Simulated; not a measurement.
## C2H3FSi: single-point calculation

C2H3FSi, computed with RHF-CCSD(T), frozen core/def2-TZVPP.

The geometry comes from this level: PBE0-D4/def2-TZVP.

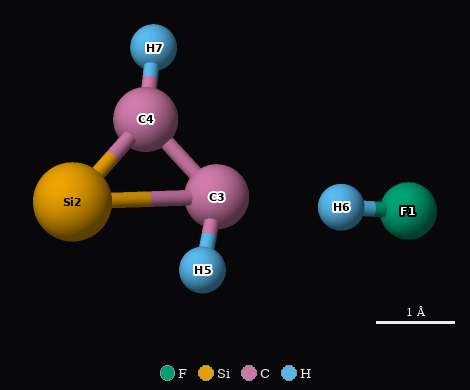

Fig. 1: The structure (ball-and-stick view, seen at a tilt; atoms are numbered from 1 in the order of the input).

## Input file
```yaml
crystal:
  periodic: [false, false, false]
  atoms:
    - {symbol: F, position_ang: [0.313914, 2.469764, 1.883155]}
    - {symbol: Si, position_ang: [-0.301679, -0.940536, -1.452711]}
    - {symbol: C, position_ang: [0.072796, 0.481246, 0.037917]}
    - {symbol: C, position_ang: [0.863683, -0.591000, -0.175683]}
    - {symbol: H, position_ang: [-0.853321, 0.679903, -0.583904]}
    - {symbol: H, position_ang: [0.214282, 1.778894, 1.228604]}
    - {symbol: H, position_ang: [1.758252, -0.846593, 0.372412]}
basis:
  gaussian: {orbitals: def2-TZVPP}
correlation: {method: ccsd_t}
```

Machine: 2 threads of Arm Neoverse V2, 23 GiB of memory available, shared host.

Run as:
```bash
dft run in.yaml --threads 2 --pin off --events-out ev --progress --plain --max-ram 4352MiB
```

## What the program printed
```
Functional definition: HF
  name "HF"
  cite "Fock, Z. Phys. 61, 126 (1930) doi:10.1007/BF01340294"
  parent pbe
  exchange = exact_x
  correlation = 0
1079 factors; integrals over basis functions are off by at most 8.3e-4 eV
mean field evaluation 1: about -12671.2257 eV, gradient 3.8e1 eV
mean field evaluation 2: about -12671.4168 eV, gradient 3.8e1 eV
mean field evaluation 4: about -12674.8809 eV, gradient 3.2e0 eV
mean field evaluation 8: about -12674.9437 eV, gradient 4.6e-1 eV
mean field evaluation 16: about -12674.9453 eV, gradient 2.7e-6 eV
mean field evaluation 32: about -12666.9394 eV, gradient 1.3e0 eV
mean field -12674.94531871 eV, -465.7956490760 hartree, gradient 2.7e-6 eV, S^2 0.000000; 0 other end points of the search recorded, 0 dependent functions left out
8 core orbitals not correlated: weight in the atoms' cores, before any rotation towards them, 1.000 or more for the frozen orbitals, at most 0.000 for the correlated occupied ones
reference -12674.94531871 eV, -465.7956490760 hartree; 11, 11 occupied and 158, 158 virtual orbitals, 1079 factors
second order -18.77556219 eV of doubles, -0.00000000 eV of singles
cycle   1  -18.72197753 eV  change    5.4e-2 eV  update   1.1e-1
cycle   2  -19.21949901 eV  change   -5.0e-1 eV  update   3.8e-2
cycle   3  -19.35156692 eV  change   -1.3e-1 eV  update   2.3e-2
cycle   4  -19.33904533 eV  change    1.3e-2 eV  update   8.5e-3
cycle   5  -19.33473487 eV  change    4.3e-3 eV  update   5.3e-3
cycle   6  -19.33748946 eV  change   -2.8e-3 eV  update   1.9e-3
cycle   7  -19.33756732 eV  change   -7.8e-5 eV  update   8.0e-4
cycle   8  -19.33723438 eV  change    3.3e-4 eV  update   3.1e-4
cycle   9  -19.33727144 eV  change   -3.7e-5 eV  update   1.1e-4
cycle  10  -19.33738148 eV  change   -1.1e-4 eV  update   4.2e-5
cycle  11  -19.33732500 eV  change    5.6e-5 eV  update   2.0e-5
cycle  12  -19.33732943 eV  change   -4.4e-6 eV  update   7.8e-6
```

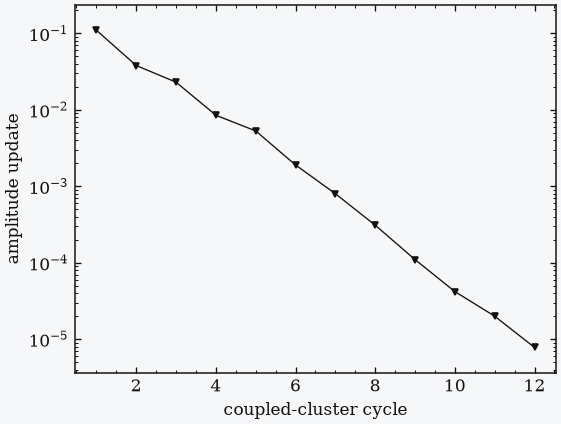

Fig. 2: Convergence of the coupled-cluster equations: amplitude update against the coupled-cluster cycle. The residual falls at every step.

```
perturbative correction -0.91304263 eV, -0.0335536979 hartree
Total energy: -12695.19569077 eV, -466.5398365232 hartree
```

## Results in brief

```tsv
quantity	value
outcome	converged
total energy	−12695.1957 eV
mean-field energy	−12674.9453 eV
CCSD correlation	−19.3373 eV
(T) correction	−0.9130 eV
T1 diagnostic	0.019
SCF solution under orbital rotations	stable
wall time	37 s (CPU time 73 s)
peak memory	1.6 GiB
```
